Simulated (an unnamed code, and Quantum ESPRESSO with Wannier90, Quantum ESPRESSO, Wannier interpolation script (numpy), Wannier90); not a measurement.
# MoP in the unnamed code and in Quantum ESPRESSO with Wannier90

The same cell of MoP goes through two programs. Which numbers are robust?

Calculated with the unnamed code, and Quantum ESPRESSO with Wannier90; PBEsol, plane waves, spinors with spin–orbit coupling; Wannier interpolation.

## 1. The starting structure

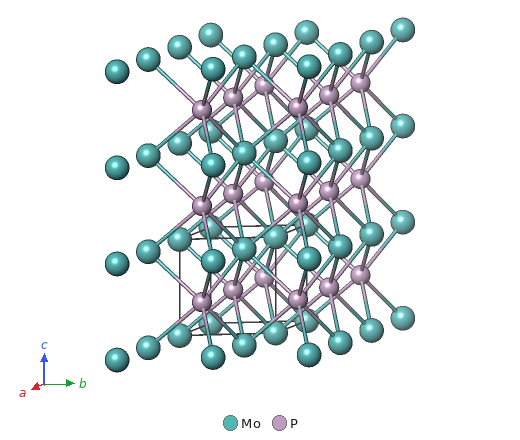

The starting structure, seen slightly off an axis (molybdenum teal, phosphorus pink). 3×2×3 cells are drawn. Bonds to atoms that aren't drawn are left out. Some periodic images of atoms are drawn too.

The cell is taken from the Crystallography Open Database. 

## 2. SCF on spinors, the unnamed code

A spin Hall current needs spin–orbit coupling here, so the states are spinors from the start. The run fixes the density and the energy scale for the windows of the Wannier step. A path through the zone is solved too, as a test for the model.

Input file input.yaml:

```yaml
crystal:
  lattice:
    - [3.223, 0.0, 0.0]
    - [-1.6115, 2.7911998764, 0.0]
    - [0.0, 0.0, 3.191]
  atoms:
    - { symbol: Mo, position: [0.0, 0.0, 0.0] }
    - { symbol: P, position: [0.3333333333, 0.6666666667, 0.5] }
kpoints:
  mp_grid: { grid: [8, 8, 7] }
  band_path:
    path:
      - [0.0, 0.0, 0.0]
      - [0.5, 0.0, 0.0]
      - [0.3333333333, 0.3333333333, 0.0]
      - [0.0, 0.0, 0.0]
      - [0.0, 0.0, 0.5]
      - [0.5, 0.0, 0.5]
    npoints: 15
scf:
  occupations: { method: fermi_dirac, width: 0.05 }
  n_extra_bands: 17
  max_iter: 120
hamiltonian:
  xc: pbesol
magnetization:
  noncollinear: true
  spin_orbit: true
output:
  write_bands: true
  eigenvalues: true
checkpoint:
  write: ck
basis:
  ecutwfc: "800 eV"
```

Run with:

```bash
> dft run input.yaml --threads 2 --pin off --max-ram 6144MiB --backend cpu --events-out ev --progress --plain --runs-dir out
```

Numbers of over 12 decimals in the logs are rounded to 6 here.

The log of the run:

```text
scf.n_extra_bands = 17 over 19 filled bands (N_el = 19.0): the run solves 36 bands
Engine: dft, aarch64-unknown-linux-gnu
Pseudopotentials: kind: paw_fr
Pseudopotential: Mo, paw_fr, valence charge 14, recommended cutoff 420 eV (normal), Mo.paw#standard-fr
Pseudopotential: P, paw_fr, valence charge 5, recommended cutoff 420 eV (normal), P.paw#standard-fr
Functional definition: PBEsol
[...]
k-point 0: bands = [... 15 lower, 13.8807, 16.4567, 16.4567, 17.3847, 17.3847, 17.4834, 17.4834, 21.2803, ... 13 higher]
  k-point 1: bands = [... 15 lower, 14.0307, 16.3844, 16.3844, 16.7007, 16.7007, 16.7144, 16.8007, 21.6861, ... 13 higher]
  k-point 2: bands = [... 15 lower, 14.3650, 15.6710, 15.7325, 15.7325, 15.8083, 17.1023, 17.1023, 21.1589, ... 13 higher]
  k-point 39: bands = [... 15 lower, 13.6296, 15.7072, 15.7553, 18.7260, 18.7394, 20.2198, 20.2414, 20.5962, ... 13 higher]
[key lines of the parts left out:]
SCF converged after 7 iterations
Magnetization: |M| = 0.0000 μB,  M = (+0.0000, +0.0000, +0.0000) μB
Free energy (F): -5640.191382 eV
Fermi energy:    17.216483 eV
```

Elapsed: 40 s, on 2 threads of Arm Neoverse N1, shared host; peak memory 0.55 GiB; 78 s of CPU time.

Read from the output:

```yaml
fermi_energy: 17.22 eV
```

The run, held to time reversal, converged; its Fermi energy lies at 17.22 eV on this program's zero.

## 3. Overlaps and projections

Hall sums need up to millions of k-points, far too many to solve directly. Wannier functions carry the Hamiltonian from a coarse mesh to any point. States in the frozen window are kept exactly on the mesh, and the wide outer window gives the s and p orbitals states to project on.

Trial orbitals: Mo 5s, Mo 5p, Mo 4d, P 3s and P 3p (26 spinor functions). The windows are counted from the Fermi energy of the run before: outer to 42.1 eV above it, frozen to 3.0 eV.

input.yaml, the sections that differ from step 2:

```yaml
kpoints:
  mp_grid: { grid: [8, 8, 7] }
checkpoint:
  read: ck
output:
  wannier:
    kmesh: [5, 5, 4]
    projections:
      - { species: Mo, l: s, shell: 5 }
      - { species: Mo, l: p, shell: 5 }
      - { species: Mo, l: d, shell: 4 }
      - { species: P, l: s, shell: 3 }
      - { species: P, l: p, shell: 3 }
    seedname: w
    disentanglement: { window: [3.09, 59.34], frozen_window: [3.09, 20.22] }
# crystal, scf, hamiltonian, magnetization, basis: as in step 2
```

The log of the run:

```text
Mo: the file doesn't list 5p, so it is added from the neutral free atom; the dataset's partial waves leave at most 2.4e-3 of an orbital's norm unspanned inside its sphere
[...]
Crystal: 2 atoms, lattice volume = 28.706 Å³
Basis set: ecut = 800 eV, 1497 PW (Γ)
Bands: 36, of which v1, the nominal top of the filled ones, is band 19 counted from 1 (18 counted from 0)
[...]
k-point 0: bands = [... 15 lower, 13.8807, 16.4566, 16.4566, 17.3847, 17.3847, 17.4834, 17.4834, 21.2803, ... 13 higher]
  k-point 1: bands = [... 15 lower, 14.0307, 16.3844, 16.3844, 16.7008, 16.7008, 16.7144, 16.8007, 21.6861, ... 13 higher]
  k-point 2: bands = [... 15 lower, 14.3650, 15.6711, 15.7326, 15.7326, 15.8084, 17.1024, 17.1024, 21.1589, ... 13 higher]
  k-point 39: bands = [... 15 lower, 13.6296, 15.7072, 15.7553, 18.7261, 18.7395, 20.2198, 20.2415, 20.5963, ... 13 higher]
[key lines of the parts left out:]
SCF converged after 2 iterations
Magnetization: |M| = 0.0000 μB,  M = (+0.0000, +0.0000, +0.0000) μB
Free energy (F): -5640.191382 eV
Fermi energy:    17.216501 eV
```

Wall time 83 s (2 threads); peak memory 0.89 GiB; 2.7 min of CPU time.

The run warns that some states missed the solver's threshold; the test on the path below shows whether that reached the model.

The run wrote the overlaps, projections and energies for the next step.

## 4. Berry-phase sums

The spin Berry curvature peaks sharply where spin–orbit coupling splits states near the Fermi energy, so the sum is repeated on finer meshes, and a temperature smooths the occupation step.

A script picks the subspace from the projections, lowers the spread by a short descent, and takes spin and orbital operators from the orthonormalised projections. Pairs of states closer than 0.02 eV are damped in the spin and orbital sums (the key broadening serves the optics alone). Meshes are rounded to multiples of the Wannier mesh, and the results are averaged over the point group, which imposes its zeros and equalities. The tops of the windows are set anew from the energies on the Wannier mesh. 

Input file berry.in:

```
seed = w
model = projections
fermi_energy = 17.21648
temperature = 300
threads = 2
electrons = 11
meshes = 30 30 24  60 60 48  95 95 76
reduce_mesh = true
outer_window = 3.09 58.33
frozen_window = 3.09 20.22
subspace_iterations = 15
spread_steps = 150
start = atomic
broadening = 0.1
plane = -0.5 -0.5 -0.0  1 0 0  0 1 0
plane_points = 61
node_window = 0.2
node_mesh = 14
bands_file = bands.tsv
path = 0 0 0  0.5 0 0  0.33333333 0.33333333 0  0 0 0  0 0 0.5  0.5 0 0.5
check_window = 1.5
```

Run with:

```bash
> python berry.py berry.in
```

The log of the run:

```text
Wannier interpolation of Berry-phase quantities

 bands 78, functions 26, k-points 100 (5 5 4), neighbours 8
 states in the outer window: 60 to 68; frozen: 14 to 18
 subspace: Omega_I = 22.3661 A^2 after 15 iterations; least singular value of the projections 7.88e-02; spread descent 150 steps; share on the trial orbitals 0.9799
 total spread 28.4337 A^2
   n      centre (A)                     spread (A^2)
   1    0.2854    0.5534   -0.0820     1.2159
   2   -0.2130    0.5233    0.0607     1.2038
   3    0.1692    0.2579    0.6326     1.2205
   4   -0.1960    0.2544   -0.6222     1.2161
   5   -0.7233    0.4803   -0.1329     1.2223
   6    0.7449    0.4667    0.1132     1.2213
[...]
sums are averaged over 24 operations of the point group (12 with time reversal)
 Fermi level of the model for 11 electrons at 300 K: 17.1323 eV (-84 meV from the typed one)

 bands on the path within 1.5 eV of the Fermi level: miss against the run's own, r.m.s. 23.1 meV, largest 177 meV (639 levels)
 model ready after 32 s

 anomalous Hall conductivity at the Fermi level (S/cm)
   mesh            T = 0: yz          zx          xy    |  T: yz          zx          xy       seconds   points summed
   30   30   24          0.0         0.0         0.0  |         0.0         0.0         0.0      23.4     21600
   60   60   48          0.0         0.0         0.0  |         0.0         0.0         0.0      14.4     13300
   95   95   76          0.0         0.0         0.0  |         0.0         0.0         0.0      43.1     40000
 mesh 30 30 24: spin Hall z:xy x:yz y:zx     244.8     228.0     107.4; orbital    1906.2    2476.7    3292.7; Nernst   0.000   0.000   0.000
 mesh 60 60 48: spin Hall z:xy x:yz y:zx     272.3     241.9      14.6; orbital    1911.9    2473.1    3301.8; Nernst   0.000   0.000   0.000
 mesh 95 95 76: spin Hall z:xy x:yz y:zx     270.4     242.1      15.9; orbital    1915.8    2473.5    3300.7; Nernst   0.000   0.000   0.000
 largest part removed by the averaging on the shifted mesh 30 30 24 (noise of model and mesh): ahc 3, shc 59, ohc 36

 at the Fermi level, T = 300 K: states below 11.000, density of states 0.794 /eV a cell
[...]
plasma energies xx yy zz (eV):    5.139    5.139    5.990
[...]
spin Hall conductivity ((hbar/e) S/cm); rows current, columns field
   x         0.0        0.0        0.0
             0.0        0.0      242.1
             0.0      -15.9        0.0
   y         0.0        0.0     -242.1
             0.0        0.0        0.0
            15.9        0.0        0.0
   z         0.0      270.4        0.0
          -270.4        0.0        0.0
             0.0        0.0        0.0
 orbital (atom-centred) Hall conductivity ((hbar/e) S/cm); rows current, columns field
   x         0.0        0.0        0.0
             0.0        0.0     2473.5
             0.0    -3300.7        0.0
   y         0.0        0.0    -2473.5
             0.0        0.0        0.0
          3300.7        0.0        0.0
   z         0.0     1915.8        0.0
         -1915.8        0.0        0.0
             0.0        0.0        0.0
[...]
curvature map on 61 x 61 points: largest |Omega| x y z (A^2)        2.6        5.5      115.1

 touching points of neighbouring bands within 0.2 eV: 5 found (2 s; the search isn't exhaustive)
    k (fractional)              lower band  E-EF (eV)  Chern number
   0.2000   0.0000   0.0000       11       0.042 line or unresolved
   0.0000  -0.2000   0.0000       11       0.042 line or unresolved
   0.2000  -0.2000   0.0000       11       0.042 line or unresolved
  -0.2000   0.0000   0.0000       11       0.042 line or unresolved
  -0.2000   0.2000   0.0000       11       0.042 line or unresolved

 done after 120 s
```

It took 2 min on 2 threads; peak memory 0.41 GiB.

Counting electrons on the dense mesh moves the Fermi energy by -84 meV from the typed one; the mesh and smearing of the self-consistent run and the miss of the model all enter. All sums of the script use the moved value.

The model follows the run's bands within 1.5 eV of the Fermi energy to 23 meV r.m.s. and 177 meV at worst, inside the 50 and 400 meV that were set as limits.

On the meshes from coarse to fine the spin Hall component z:xy at 300 K reads 245, 272 and 270 (hbar/e) S/cm. The last step changes it by under 1 %.

T = 300 K, mesh [95, 95, 76]. Spin Hall conductivity against shift of the Fermi energy, zero at the neutral filling; values in (hbar/e) S/cm:

| shift of the Fermi energy (eV) | z:xy | x:yz | y:zx |
| --- | --- | --- | --- |
| -1.50 | -101 | -139 | -257 |
| -1.25 | -13.8 | -347 | -258 |
| -1.00 | 47.5 | -124 | -156 |
| -0.75 | 82.8 | 267 | 237 |
| -0.50 | 125 | 366 | 286 |
| -0.25 | 203 | 339 | 106 |
| 0.00 | 270 | 242 | 15.9 |
| 0.25 | 358 | 178 | -38.6 |
| 0.50 | 271 | 145 | -42.9 |
| 0.75 | 118 | 3.9 | -4.4 |
| 1.00 | -32.4 | -20.9 | -75.1 |
| 1.25 | -230 | -54.3 | 37.5 |
| 1.50 | -7.9 | -85.5 | 167 |

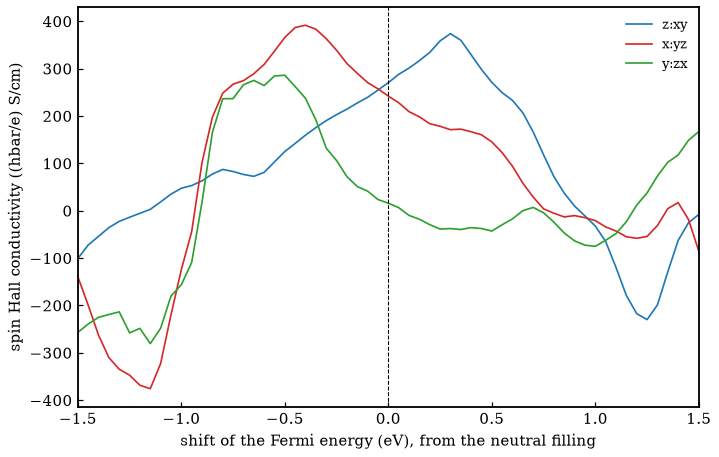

Spin Hall conductivity, plotted against shift of the Fermi energy.

## 5. SCF on spinors, Quantum ESPRESSO

The second program starts from the same cell.

Input file scf.in:

```
&control
  calculation = 'scf', prefix = 'w', outdir = './tmp', pseudo_dir = './pseudo'
/
&system
  ibrav = 0, nat = 2, ntyp = 2
  ecutwfc = 68
  occupations = 'smearing', smearing = 'gauss', degauss = 0.009996
  nbnd = 37
  noncolin = .true., lspinorb = .true.
/
&electrons
  conv_thr = 1e-09, mixing_beta = 0.4, mixing_mode = 'plain', electron_maxstep = 100
/
CELL_PARAMETERS angstrom
 3.22300000 0.00000000 0.00000000
 -1.61150000 2.79119988 0.00000000
 0.00000000 0.00000000 3.19100000
ATOMIC_SPECIES
 Mo 1.0 Mo.upf
 P 1.0 P.upf
ATOMIC_POSITIONS crystal
 Mo 0.00000000 0.00000000 0.00000000
 P 0.33333333 0.66666667 0.50000000
K_POINTS automatic
 6 6 5 0 0 0
```

Run with:

```bash
> OMP_NUM_THREADS=1 mpirun -n 2 pw.x -nk 2 -in scf.in > scf.out
```

The log of the run:

```text
[excerpt: banner, timings and solver notes left out]
Program PWSCF v.7.5 starts
     bravais-lattice index     =            0
     lattice parameter (alat)  =       6.0906  a.u.
     unit-cell volume          =     193.7201 (a.u.)^3
     number of atoms/cell      =            2
     number of atomic types    =            2
     number of electrons       =        19.00
     number of Kohn-Sham states=           37
[...]
Called by electrons:
     Called by c_bands:
     Called by *egterg:
     Called by h_psi:
     General routines
     Parallel routines
=------------------------------------------------------------------------------=
   JOB DONE.
=------------------------------------------------------------------------------=
=------------------------------------------------------------------------------=
   JOB DONE.
=------------------------------------------------------------------------------=
[key lines of the parts left out:]
!    total energy              =    -154.49553019 Ry
the Fermi energy is    17.3139 ev
convergence has been achieved in   9 iterations
```

Numbers from this step:

| Item | Value |
| --- | --- |
| Fermi energy | 17.31 eV |

The run, held to time reversal, converged; its Fermi energy lies at 17.31 eV on this program's zero.

## 6. Non-self-consistent run

This interface needs every point of a uniform mesh, without symmetry, and many empty states for the outer window.

Input file nscf.in:

```
&control
  calculation = 'nscf', prefix = 'w', outdir = './tmp', pseudo_dir = './pseudo', verbosity = 'low'
/
&system
  ibrav = 0, nat = 2, ntyp = 2
  ecutwfc = 68
  occupations = 'smearing', smearing = 'gauss', degauss = 0.009996
  nbnd = 62
  noncolin = .true., lspinorb = .true.
  nosym = .true., noinv = .true.
/
&electrons
  conv_thr = 1e-09, mixing_beta = 0.4, mixing_mode = 'plain', electron_maxstep = 100, diago_full_acc = .true.
/
CELL_PARAMETERS angstrom
 3.22300000 0.00000000 0.00000000
 -1.61150000 2.79119988 0.00000000
 0.00000000 0.00000000 3.19100000
ATOMIC_SPECIES
 Mo 1.0 Mo.upf
 P 1.0 P.upf
ATOMIC_POSITIONS crystal
 Mo 0.00000000 0.00000000 0.00000000
 P 0.33333333 0.66666667 0.50000000
K_POINTS crystal
100
 0.0000000000 0.0000000000 0.0000000000 0.01000000
 0.0000000000 0.0000000000 0.2500000000 0.01000000
 0.0000000000 0.0000000000 0.5000000000 0.01000000
 ... (the rest of the uniform mesh)
```

Run with:

```bash
> OMP_NUM_THREADS=1 mpirun -n 2 pw.x -nk 2 -in nscf.in > nscf.out
```

The log of the run:

```text
[excerpt: banner, timings and solver notes left out]
[banner, memory and clock lines left out]
     bravais-lattice index     =            0
     lattice parameter (alat)  =       6.0906  a.u.
     unit-cell volume          =     193.7201 (a.u.)^3
     number of atoms/cell      =            2
     number of atomic types    =            2
     number of electrons       =        19.00
     number of Kohn-Sham states=           62
     kinetic-energy cutoff     =      68.0000  Ry
     charge density cutoff     =     272.0000  Ry
[...]
Dense  grid:    14659 G-vectors     FFT dimensions: (  32,  32,  32)
     The potential is recalculated from file :
     ./tmp/w.save/charge-density
     Starting wfcs are   28 randomized atomic wfcs +   34 random wfcs
     Band Structure Calculation
     End of band structure calculation
     Number of k-points >= 100: set verbosity='high' to print the bands.
     the Fermi energy is    17.3574 ev
     (compare with:    17.3139 eV, computed in scf)
     XML data file, pseudopotentials, collected wavefunctions
```

## 7. Overlaps, projections and spin matrices

Overlaps between neighbouring points give spreads and the position operator; the spin matrices serve the spin current.

Input file pw2wan.in:

```
&inputpp
  outdir = './tmp', prefix = 'w', seedname = 'w'
  write_mmn = .true., write_amn = .true., write_spn = .true., spn_formatted = .true.
/
```

Run with:

```bash
> OMP_NUM_THREADS=1 mpirun -n 2 pw2wannier90.x -in pw2wan.in > pw2wannier90.out
```

The log of the run:

```text
[excerpt: banner, timings and solver notes left out]
[banner, memory and clock lines left out]
     Reading nscf_save data
     ./tmp/w.save/
     IMPORTANT: XC functional enforced from input :
     Exchange-correlation= PBESOL
                           (   1   4  10   8   0   0   0)
     Any further DFT definition will be discarded
     Please, verify this is what you really want
     Reading collected, re-writing distributed wavefunctions
      Spin CASE ( non-collinear )
  Wannier mode is: standalone
  -----------------
  *** Reading nnkp
  -----------------
[...]
0.000000    0.000000    0.000000  1  1  1    1.000000
[... cut ...]
  *** Compute  A projections
  Number of local k points =      100
  AMN calculated
  ---------------
  *** Compute  M
  ---------------
  Number of local k points =      100
  MMN calculated
  ------------------
  *** Compute  Spin
  ------------------
  Number of local k points =      100
  SPIN calculated
  *** Orbital terms are not computed
  *** SHC terms are not computed
  ----------------
  *** Write bands
  ----------------
  *** Plot info is not printed
  *** Parity info is not printed
  ------------
  *** Stop pp
  ------------
     Internal routines:
     Internal routines:
```

Hardware: 2 MPI ranks.

## 8. Wannier90

The subspace is chosen for smoothness across the zone with the frozen states kept; with no localisation steps the functions are the projections of the trial orbitals on that subspace.

Input file w.win:

```
num_wann = 26
num_bands = 54
exclude_bands = 1-8
dis_win_max = 49.8
dis_froz_max = 20.31
dis_num_iter = 100
dis_conv_tol = 1e-7
dis_mix_ratio = 0.8
num_iter = 0
conv_tol = 1e-6
conv_window = 4
num_print_cycles = 50
guiding_centres = true
spinors = true
spn_formatted = true
write_u_matrices = true
begin projections
f=0.000000,0.000000,0.000000:s;p;d
f=0.333333,0.666667,0.500000:s;p
end projections
begin unit_cell_cart
ang
 3.22300000 0.00000000 0.00000000
 -1.61150000 2.79119988 0.00000000
 0.00000000 0.00000000 3.19100000
end unit_cell_cart
begin atoms_frac
Mo 0.00000000 0.00000000 0.00000000
P 0.33333333 0.66666667 0.50000000
end atoms_frac
mp_grid = 5 5 4
begin kpoints
 0.0000000000 0.0000000000 0.0000000000
 0.0000000000 0.0000000000 0.2500000000
 0.0000000000 0.0000000000 0.5000000000
 ... (the rest of the uniform mesh)
end kpoints
```

Run with:

```bash
> OMP_NUM_THREADS=1 mpirun -n 2 wannier90.x w > wannier90.out
```

The log of the run:

```text
[excerpt: banners, tables of k-points and intermediate centres left out]
                                    SYSTEM
                                    ------
                              Lattice Vectors (Ang)
                    a_1     3.223000   0.000000   0.000000
                    a_2    -1.611500   2.791200   0.000000
                    a_3     0.000000   0.000000   3.191000
                   Unit Cell Volume:      28.70635  (Ang^3)
                        Reciprocal-Space Vectors (Ang^-1)
                    b_1     1.949483   1.125535  -0.000000
[...]
 All done: wannier90 exiting
```

Wannier90's subspace iteration was stopped at its cap, which is common practice; the check of the interpolation is the first test of the model.

Numbers from this step:

```
gauge-invariant spread : 23.89 Å²
diagonal spread        : 0.05646 Å²
off-diagonal spread    : 18.41 Å²
total spread           : 42.35 Å²
```

Interpolated by postw90 (geninterp) along a path through the zone, the model misses the run's bands near the Fermi energy by 17 meV r.m.s. (68 meV at most).

[end of part 1 of 2]

[Logs and program files are shortened in this print: banners, set-up blocks, solver, clock and traceback lines can be left out without a mark of their own.]

[Logs are printed without paths, hosts, clocks, repeated set-up lines and the standing remarks that a program may print on its own settings, such as how far it seeks lower states.]

[Hosts, paths, dates, database ids (printed as entryN), source tags and the programs' standing remarks are cut or masked in the printed files.]

[Where a cell is said to come from a database of computed structures, the database is the Materials Project.]

[Lattice constants of own cells that a recipe calls measured were typed without a cited source.]
